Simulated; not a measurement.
**The self-interstitial K_i (8-fold void) in KBr (Fm-3m) at charge +1**

Wanted: the geometry of K_i (8-fold void) at charge +1 in KBr (Fm-3m), and the states that it brings. We take a cell of 54 host atoms with 1 K put in.

Program: an electronic-structure code. Level of theory: plane-wave PAW DFT, PBEsol; relaxation and single points of a defect supercell at fixed charge in a uniform background. Results are calculated unless marked as measured.

## (1) The structure

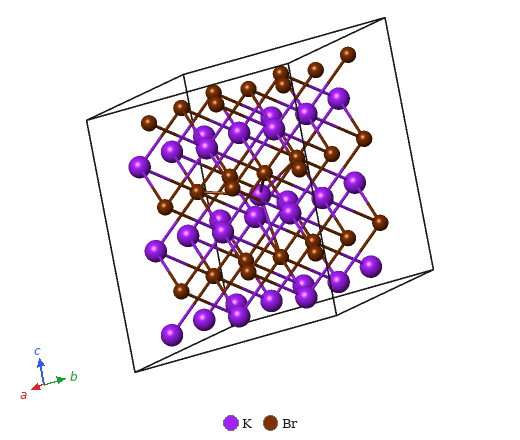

The starting structure, seen slightly off an axis (potassium purple, bromine brown). Bonds to atoms that aren't drawn are left out.

The cell holds 55 atoms: 28 K and 27 Br. Its edges and angles: a = 13.895 Å, b = 13.895 Å, c = 13.895 Å, α = 60.0°, β = 60.0°, γ = 60.0°. It derives from KBr (space group Fm-3m). Nearest the centre at fractional (0.083, 0.750, 0.750): K55 at 0.00 Å, Br54 at 2.84 Å, K17 at 2.84 Å, K13 at 2.84 Å, Br12 at 2.84 Å, K5 at 2.84 Å, Br16 at 2.84 Å, K35 at 2.84 Å. The cell carries charge +1.

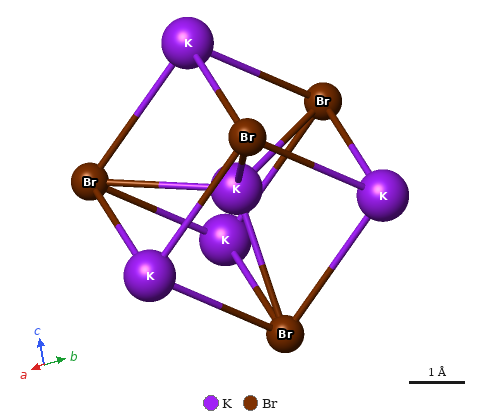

The atoms within 5 Å of the centre.

Known beforehand: the electronic dielectric constant, 2.62, and the static one, 5.31, from a response run on this crystal (DFPT, PBEsol) at that run's own cell.

The cell's shortest repeat is 13.9 Å.

## (2) Relaxation, PBEsol

Random displacements of about 0.05 Å break the site symmetry at the start, so that the relaxation can reach a distorted minimum if there is one. Forces are taken at one point at (¼, ¼, ¼). The cell holds 1 electron fewer than the neutral one, with a uniform background that keeps it neutral on the whole.

The input, qp1.relax/input.yaml:

```yaml
crystal:
  lattice:
    - [0.0, 9.82489774, 9.82489774]
    - [9.82489774, 0.0, 9.82489774]
    - [9.82489774, 9.82489774, 0.0]
  atoms:
    - { symbol: K, position: [0.0, 0.0, 0.0] }
    - { symbol: Br, position: [0.16666667, 0.16666667, 0.16666667] }
    - { symbol: K, position: [0.0, 0.0, 0.33333333] }
    - { symbol: Br, position: [0.16666667, 0.16666667, 0.5] }
    - { symbol: K, position: [0.0, 0.0, 0.66666667] }
    - { symbol: Br, position: [0.16666667, 0.16666667, 0.83333333] }
    - { symbol: K, position: [0.0, 0.33333333, 0.0] }
    - { symbol: Br, position: [0.16666667, 0.5, 0.16666667] }
    - { symbol: K, position: [0.0, 0.33333333, 0.33333333] }
    - { symbol: Br, position: [0.16666667, 0.5, 0.5] }
    - { symbol: K, position: [0.0, 0.33333333, 0.66666667] }
    - { symbol: Br, position: [0.16666667, 0.5, 0.83333333] }
    - { symbol: K, position: [0.0, 0.66666667, 0.0] }
    - { symbol: Br, position: [0.16666667, 0.83333333, 0.16666667] }
    - { symbol: K, position: [0.0, 0.66666667, 0.33333333] }
    - { symbol: Br, position: [0.16666667, 0.83333333, 0.5] }
    - { symbol: K, position: [0.0, 0.66666667, 0.66666667] }
    - { symbol: Br, position: [0.16666667, 0.83333333, 0.83333333] }
    - { symbol: K, position: [0.33333333, 0.0, 0.0] }
    - { symbol: Br, position: [0.5, 0.16666667, 0.16666667] }
    - { symbol: K, position: [0.33333333, 0.0, 0.33333333] }
    - { symbol: Br, position: [0.5, 0.16666667, 0.5] }
    - { symbol: K, position: [0.33333333, 0.0, 0.66666667] }
    - { symbol: Br, position: [0.5, 0.16666667, 0.83333333] }
    - { symbol: K, position: [0.33333333, 0.33333333, 0.0] }
    - { symbol: Br, position: [0.5, 0.5, 0.16666667] }
    - { symbol: K, position: [0.33333333, 0.33333333, 0.33333333] }
    - { symbol: Br, position: [0.5, 0.5, 0.5] }
    - { symbol: K, position: [0.33333333, 0.33333333, 0.66666667] }
    - { symbol: Br, position: [0.5, 0.5, 0.83333333] }
    - { symbol: K, position: [0.33333333, 0.66666667, 0.0] }
    - { symbol: Br, position: [0.5, 0.83333333, 0.16666667] }
    - { symbol: K, position: [0.33333333, 0.66666667, 0.33333333] }
    - { symbol: Br, position: [0.5, 0.83333333, 0.5] }
    - { symbol: K, position: [0.33333333, 0.66666667, 0.66666667] }
    - { symbol: Br, position: [0.5, 0.83333333, 0.83333333] }
    - { symbol: K, position: [0.66666667, 0.0, 0.0] }
    - { symbol: Br, position: [0.83333333, 0.16666667, 0.16666667] }
    - { symbol: K, position: [0.66666667, 0.0, 0.33333333] }
    - { symbol: Br, position: [0.83333333, 0.16666667, 0.5] }
    - { symbol: K, position: [0.66666667, 0.0, 0.66666667] }
    - { symbol: Br, position: [0.83333333, 0.16666667, 0.83333333] }
    - { symbol: K, position: [0.66666667, 0.33333333, 0.0] }
    - { symbol: Br, position: [0.83333333, 0.5, 0.16666667] }
    - { symbol: K, position: [0.66666667, 0.33333333, 0.33333333] }
    - { symbol: Br, position: [0.83333333, 0.5, 0.5] }
    - { symbol: K, position: [0.66666667, 0.33333333, 0.66666667] }
    - { symbol: Br, position: [0.83333333, 0.5, 0.83333333] }
    - { symbol: K, position: [0.66666667, 0.66666667, 0.0] }
    - { symbol: Br, position: [0.83333333, 0.83333333, 0.16666667] }
    - { symbol: K, position: [0.66666667, 0.66666667, 0.33333333] }
    - { symbol: Br, position: [0.83333333, 0.83333333, 0.5] }
    - { symbol: K, position: [0.66666667, 0.66666667, 0.66666667] }
    - { symbol: Br, position: [0.83333333, 0.83333333, 0.83333333] }
    - { symbol: K, position: [0.083333, 0.75, 0.75] }
  host:
    repeats: [3, 3, 3]
    atoms:
      - { symbol: K, position: [0.0, 0.0, 0.0] }
      - { symbol: Br, position: [0.5, 0.5, 0.5] }
total_charge: 1
basis:
  ecutwfc: 420
  xc_grid: 2
hamiltonian:
  xc: pbesol
  pseudopotentials: { kind: paw, paw: { folder: soft_1 }, xc_functional: pbe }
kpoints:
  mp_grid: { grid: [1, 1, 1], shift: [0.25, 0.25, 0.25] }
scf:
  occupations: { method: fixed }
  max_iter: 80
output:
  forces: true
  charged_corrections:
    epsilon: 2.62
    static_epsilon: 5.31
    defect_position: [0.083333, 0.75, 0.75]
relax:
  f_tol: 0.02
  max_steps: 80
  random_displacement: { amplitude: 0.05, seed: 923 }
checkpoint:
  write: "../qp1.relax.run"
  compress: false
  write_wavefunctions: true
  write_every: 100000
```

The run is started by

```bash
$ dft run input.yaml --threads 8 --pin off --max-ram 15073MiB --backend cpu --events-out ev --progress --plain --runs-dir out
```

Numbers of over 12 decimals in the logs are rounded to 6 here.

The log of the run:

```text
[... repeated set-up lines and file paths are left out, and long positions are rounded to six places ...]
Engine: dft, x86_64-unknown-linux-gnu
Pseudopotentials: kind: paw
Pseudopotential: K, paw, valence charge 9, recommended cutoff 420 eV (normal), soft_1/K.paw
Pseudopotential: Br, paw, valence charge 7, recommended cutoff 420 eV (normal), soft_1/Br.paw
Functional definition: PBEsol
  exchange = pbesol_x
  correlation = pbesol_c
Crystal: 55 atoms, lattice volume = 1896.768 Å³
Basis set: ecut = 420 eV, 37117 PW (Γ), exchange–correlation on 192×192×192 points (8 copies of the dense FFT grid, shifted against one another)
Bands: 275, of which v1, the nominal top of the filled ones, is band 220 counted from 1 (219 counted from 0)
Symmetry: 1 space group operations
k-points: 1
Non-local potential: K, projectors of the file, l = 0: 3, l = 1: 2, l = 2: 2
Non-local potential: Br, projectors of the file, l = 0: 2, l = 1: 2, l = 2: 2
PAW form: soft (Blöchl's): semilocal exchange-correlation on the pseudo side does not see the compensation charge
PAW frozen core: K, regenerated for the run's functional, and the local potential with it (the file was generated under x = pbe(κ = 0.804, μ = 0.219515), c = pbe(β = 0.066725))
PAW frozen core: Br, regenerated for the run's functional, and the local potential with it (the file was generated under x = pbe(κ = 0.804, μ = 0.219515), c = pbe(β = 0.066725))
PAW one-centre angular grid: K, 110 points (default); XC on 64 Gauss nodes
PAW one-centre angular grid: Br, 110 points (default); XC on 64 Gauss nodes
Initial density: superposition of atomic densities (chi_scale 0.1, normalization cell, long waves kept (reshape's long-wave potential 0.19 eV rms))
Initial wavefunctions: pseudopotential atomic-orbital guess
Functional: x = pbesol(κ = 0.804, μ = 0.123457), c = pbesol(β = 0.046)
SCF iter   1: F=—  HF=-116452.048030 eV  |F-HF|=—  |Δ(HF+E_count)|=         —  Δρ=3.83e-2  dr2=5.26e1  ethr=3.10e-3  ⟨swp⟩=8.0  Hψ=1182  notcnv=0  defer=52
preconditioner: auto → Resta (q_TF=auto, 2.139 Å⁻¹)  ε∞=2.4  [insulator: Δε(μ)=2.857 eV  Ē_g=13.954 eV  n_scr=330 (ndim 8)  ℏωp=16.6 eV  f_vac=0.000  ε∞_Penn≈2.4]
SCF iter   2: F=—  HF=-116432.690476 eV  |F-HF|=—  |Δ(HF+E_count)|=    1.94e1  Δρ=1.14e-2  dr2=5.39e0  ethr=3.10e-3  ⟨swp⟩=5.0  Hψ=823  notcnv=0  defer=53
SCF iter   3: F=—  HF=-116430.683565 eV  |F-HF|=—  |Δ(HF+E_count)|=    2.01e0  Δρ=4.90e-3  dr2=6.36e-1  ethr=1.23e-3  ⟨swp⟩=4.0  Hψ=463  notcnv=0  defer=53
SCF iter   4: F=—  HF=-116430.716595 eV  |F-HF|=—  |Δ(HF+E_count)|=   3.30e-2  Δρ=1.13e-3  dr2=5.20e-2  ethr=1.44e-4  ⟨swp⟩=5.0  Hψ=385  notcnv=0  defer=53
SCF iter   5: F=—  HF=-116430.736820 eV  |F-HF|=—  |Δ(HF+E_count)|=   2.02e-2  Δρ=3.52e-4  dr2=3.50e-3  ethr=1.18e-5  ⟨swp⟩=5.0  Hψ=452  notcnv=0  defer=53
SCF iter   6: F=—  HF=-116430.741778 eV  |F-HF|=—  |Δ(HF+E_count)|=   4.96e-3  Δρ=1.05e-4  dr2=2.19e-4  ethr=7.96e-7  ⟨swp⟩=3.0  Hψ=467  notcnv=0  defer=53
SCF iter   7: F=—  HF=-116430.742090 eV  |F-HF|=—  |Δ(HF+E_count)|=   3.13e-4  Δρ=2.50e-5  dr2=1.47e-5  ethr=4.98e-8  ⟨swp⟩=2.0  Hψ=418  notcnv=0  defer=53
SCF iter   8: F=-116430.742108 eV  HF=-116430.742108 eV  |F-HF|=5.64e-7  |Δ(HF+E_count)|=   1.74e-5  Δρ=6.74e-6  dr2=1.09e-6  ethr=2.27e-9  ⟨swp⟩=4.0  Hψ=834  notcnv=0
SCF 1 converged in 8 iterations: F = -116430.742108 eV  dr2 = 1.09e-6
  greatest PAW one-centre occupation: 0.987 electrons in one spin orbital (limit 2), on the K atom at site 54 (counted from 0), in its partial waves of l = 0
relax step   1: F+E_penalty+E_count = -116430.74210844 eV  Δ(F+E_penalty+E_count) = +0.000e0 eV  max|allowed force component| = 8.152e-1 eV/Å  Δτ_max = 0.0000 Å  (8 SCF iters, dr2 threshold 1.00e-5 eV, accepted)
[... the SCF cycles and remarks between the steps are left out from here to the last step ...]
relax step   2: F+E_penalty+E_count = -116431.52108379 eV  Δ(F+E_penalty+E_count) = -7.790e-1 eV  max|allowed force component| = 3.601e-1 eV/Å  Δτ_max = 0.1977 Å  (5 SCF iters, dr2 threshold 4.15e-5 eV, accepted)
relax step   3: F+E_penalty+E_count = -116431.81373041 eV  Δ(F+E_penalty+E_count) = -2.926e-1 eV  max|allowed force component| = 8.522e-2 eV/Å  Δτ_max = 0.2000 Å  (5 SCF iters, dr2 threshold 8.10e-6 eV, accepted)
relax step   4: F+E_penalty+E_count = -116431.83302853 eV  Δ(F+E_penalty+E_count) = -1.930e-2 eV  max|allowed force component| = 9.749e-3 eV/Å  Δτ_max = 0.0835 Å  (6 SCF iters, dr2 threshold 4.54e-7 eV, accepted)
iter 1 solved again at ethr=7.05e-12 eV; its pass at ethr=3.10e-3 eV (dr2=3.10e-8 eV) is discarded
SCF iter   1: F=—  HF=-116431.833063 eV  |F-HF|=—  |Δ(HF+E_count)|=         —  Δρ=1.21e-6  dr2=3.09e-8  ethr=7.05e-12  ⟨swp⟩=1.0  Hψ=699  notcnv=0  defer=52
SCF iter   2: F=-116431.833029 eV  HF=-116431.833029 eV  |F-HF|=1.63e-8  |Δ(HF+E_count)|=   3.47e-5  Δρ=6.23e-7  dr2=9.24e-9  ethr=7.03e-12  ⟨swp⟩=3.0  Hψ=719  notcnv=0
SCF 5 converged in 2 iterations: F = -116431.833029 eV  dr2 = 9.24e-9
relax step   5: F+E_penalty+E_count = -116431.83302854 eV  Δ(F+E_penalty+E_count) = -7.523e-9 eV  max|allowed force component| = 9.753e-3 eV/Å  Δτ_max = 0.0000 Å  (2 SCF iters, accepted)
NSCF: frozen V_eff on 1 k-points
the band table was solved once a step of the walk had ended and its energy, with any forces and stress, was formed, with the checks that follow a solve (1334 applications of the Hamiltonian). They found nothing against the state; [...]
SCF converged after 2 iterations
Free energy (F): -116431.833029 eV
Harris-Foulkes:  -116431.833029 eV  (|F-HF|=1.63e-8)
Internal energy: -116431.833029 eV  (E = F + TS)
E sigma→0 (E₀):  -116431.833029 eV
Fermi energy:    1.292208 eV
--- Per-component energies (eV) ---
  E_band       = -3596.945888
  E_kinetic    = 10705.590092
  E_local      = -22384.480536  (includes V_loc(G=0)·N_el)
  E_nonlocal   = 1779.631857
  E_hartree    = 7421.687854
  E_xc         = -9022.755880
  E_vxc        = -7560.608983  (∫ρ·V_xc dr)
  E_paw        = -82597.652760  (= ΣΔE_a)
  E_vpaw       = -980.455230  (= ΣTr[D̂ρ^β])
  E_aug_tail   = -0.000154  (compensation charges beyond the density's cutoff)
  E_ewald      = -22339.365604
  E_core_change = 5.512102  (= ΣΔE_core)
  E_smearing   = -0.000000  (= −TS)
  E_closure    = 0.000000  (closes the sum)
  E_deformation_potential = 9.814067  (in the stress; not in F)
  Σ components = -116431.833029   (vs F -116431.833029, Δ=0.00e0)
--- Forces (eV/Å), atoms counted from 1 ---
  atom   1  K     -0.00188235     0.00061220     0.00090758
  atom   2  Br     0.00027621    -0.00050888    -0.00011473
  [... 2 atoms left out ...]
  atom   5  K     -0.00781993     0.00887220    -0.00743693
  [... 6 atoms left out ...]
  atom  12  Br     0.00306826    -0.00274099     0.00387718
  atom  13  K     -0.00742246    -0.00738718     0.00825917
  [... 2 atoms left out ...]
  atom  16  Br     0.00239952     0.00377788    -0.00267376
  atom  17  K      0.00781324     0.00762555     0.00806588
  atom  18  Br    -0.00132822    -0.00062824    -0.00256024
  [... 16 atoms left out ...]
  atom  35  K      0.00723656    -0.00814021    -0.00975331
  [... 5 atoms left out ...]
  atom  41  K      0.00070623     0.00093686    -0.00087441
  [... 12 atoms left out ...]
  atom  54  Br    -0.00354845     0.00281018     0.00362408
  atom  55  K      0.00063869    -0.00082146    -0.00118079
  max |Σ_I F_I| component: 6.09e-6 eV/Å
--- Charged-cell corrections in eV (Makov–Payne, q = +1.000 e, ε = 5.310) ---
  F (periodic)     = -116431.833029  (uncorrected; the corrections below are reported, never added to it)
  E_corr1          = +0.316370  (monopole, q²α_M/2εL)
  F Makov-Payne    = -116431.516658  (F + E_corr1; no measured alignment; for a localised charge, not one spread in a band: unchecked)
  no potential alignment in this run, which stands beside a crystal: run the host's input off dft write-host-input, and read the two finished runs by dft place-levels (neither reads a slab, a wire or a sheet, whose cell leaves a vacuum)
--- Band table (eV) ---
  k-point 0: bands = ["-27.1287", "-26.7367", "-26.7338", "-26.7322", [... 267 left out ...] "9.0894", "9.1425", "9.1433", "9.2297"]
--- Relaxed structure (5 steps of the walk, 5 accepted, 0 SCFs on fresh bases) ---
  F+E_penalty+E_count = -116431.83302854 eV   max|allowed force component| = 9.753e-3 eV/Å
  atoms:
    - { symbol: K, position: [-0.001052, 0.002217, 0.003116] }
    - { symbol: Br, position: [0.166995, 0.166173, 0.167188] }
    [... 2 atoms left out ...]
    - { symbol: K, position: [-0.012443, 0.038334, 0.653661] }
    [... 6 atoms left out ...]
    - { symbol: Br, position: [0.170665, 0.488900, 0.836772] }
    - { symbol: K, position: [-0.012398, 0.652829, 0.039084] }
    [... 2 atoms left out ...]
    - { symbol: Br, position: [0.170638, 0.836034, 0.489796] }
    - { symbol: K, position: [-0.012371, 0.652411, 0.653611] }
    - { symbol: Br, position: [0.170634, 0.835933, 0.836315] }
    [... 16 atoms left out ...]
    - { symbol: K, position: [0.373305, 0.653169, 0.653531] }
    [... 5 atoms left out ...]
    - { symbol: K, position: [0.662997, 0.002104, 0.665042] }
    [... 12 atoms left out ...]
    - { symbol: Br, position: [0.824029, 0.835698, 0.836883] }
    - { symbol: K, position: [0.084081, 0.748893, 0.749765] }
```

Elapsed: 64 s, on 8 threads of Intel Xeon Platinum 8259CL at 2.50GHz (Skylake/Cascade Lake), shared host; peak memory 3.1 GiB; 7.5 min of CPU time.

Step by step:

| step | energy less that of the first step (eV) | largest force component (eV/Å) |
| --- | --- | --- |
| 1 | 0.0000 | 0.8152 |
| 2 | -0.7790 | 0.3601 |
| 3 | -1.0716 | 0.0852 |
| 4 | -1.0909 | 0.0097 |
| 5 | -1.0909 | 0.0098 |

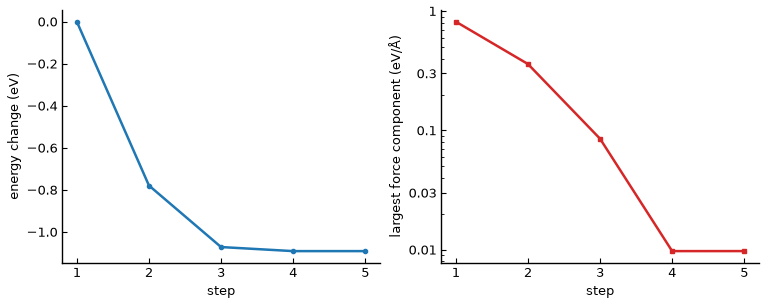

Energy and largest force along the relaxation.

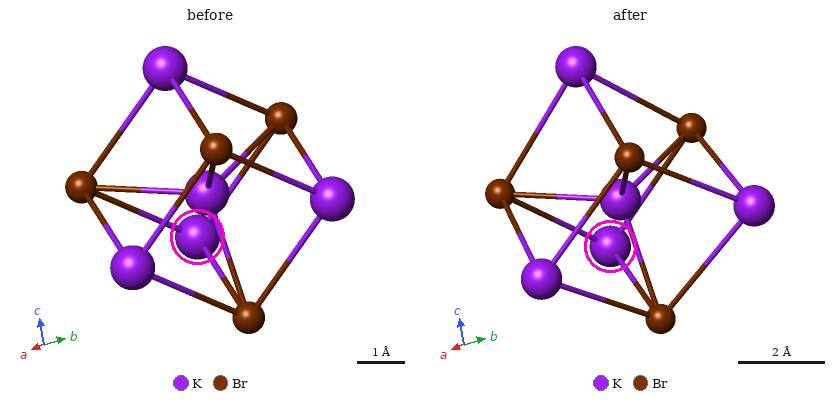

Before and after: the atoms that start within 5 Å of the centre. K17, which moves most, is ringed if it is among them.

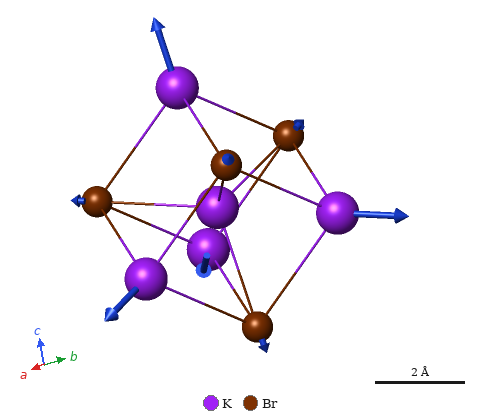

Displacements in the relaxation from the typed sites near the centre, exaggerated, the mean shift taken out; the longest in the cell stands for 0.45 Å.

The atoms that moved most (Å, from the sites as typed, ahead of the random displacement, the mean shift of all atoms taken out):

| atom | dx | dy | dz | length |
| --- | --- | --- | --- | --- |
| K17 | -0.260 | -0.257 | -0.260 | 0.448 |
| K35 | -0.253 | 0.256 | 0.262 | 0.445 |
| K5 | 0.257 | -0.257 | 0.256 | 0.445 |
| K13 | 0.257 | 0.255 | -0.256 | 0.443 |
| Br16 | -0.065 | -0.069 | 0.067 | 0.116 |
| Br12 | -0.067 | 0.066 | -0.068 | 0.116 |
| Br54 | 0.067 | -0.064 | -0.066 | 0.114 |
| Br18 | 0.063 | 0.061 | 0.066 | 0.110 |

The largest force component ends at 0.0098 eV/Å, within the tolerance of 0.02 eV/Å. The energy fell by 1.09 eV, counted from the randomly displaced start.

Neighbours of K55 at the end:

| atom | distance (Å) |
| --- | --- |
| Br16 | 2.949 |
| Br12 | 2.950 |
| Br54 | 2.950 |
| Br18 | 2.951 |
| K17 | 3.280 |
| K35 | 3.281 |
| K13 | 3.282 |
| K5 | 3.284 |

(Continued in part 2 of 2.)

[Logs are printed without paths, hosts, clocks, repeated set-up lines and the standing remarks that a program may print on its own settings, such as how far it seeks lower states.]

[Hosts, paths, dates, database ids (printed as entryN), source tags and the programs' standing remarks are cut or masked in the printed files.]

[A defect's name tells the site on which it was built; relaxed atoms can leave that site.]

[For some hosts the program warned that the k-mesh of the response run may be too coarse for force constants and the static dielectric constant; such warnings are not shown here.]
